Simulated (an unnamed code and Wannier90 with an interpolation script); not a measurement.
# Density of states of PbBrF: LDA and G₀W₀

PbBrF (space group P4/nmm, No. 129), a = 4.180 Å and c = 7.590 Å. LDA levels and G₀W₀ quasiparticle levels, both computed with the unnamed code and interpolated to a dense mesh through Wannier functions; each level is drawn as a Gaussian (σ = 0.24 eV), and only the bands next to the gap are shown, the empty ones as far up as the interpolation can be trusted.

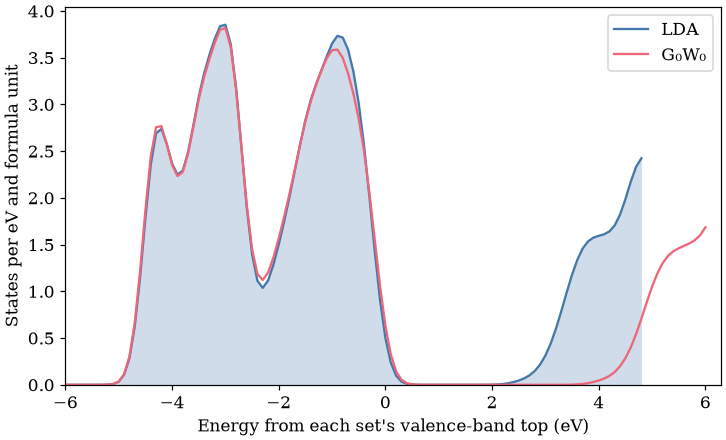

The quasiparticle correction widens the gap from 2.37 to 3.85 eV. The filled bands in the plot are 4.54 eV wide in LDA and 4.54 eV in G₀W₀. Spin–orbit coupling is left out. It splits the 6p states of Pb by over 1 eV, which narrows such gaps, often by several tenths of an eV. Basis and mesh are finite, so the G₀W₀ gap isn't fully converged. It also depends on the LDA levels that it starts from.

Wall times in the study that this comes from, which may hold more runs than are used here (LDA, PbBrF, 6 atoms), on shared hosts:

| program | run | k-mesh | cutoff | empty bands | screening cutoff | frequencies | hardware | wall time |
| --- | --- | --- | --- | --- | --- | --- | --- | --- |
| unnamed code | G0W0 | 4×4×2 | 420 eV | 498 | 140 eV | contour deformation | 8 threads of Arm Neoverse N1 | 8.6 min |

Each time is that of one step. Some steps read the files of earlier runs, which need not all be listed here.
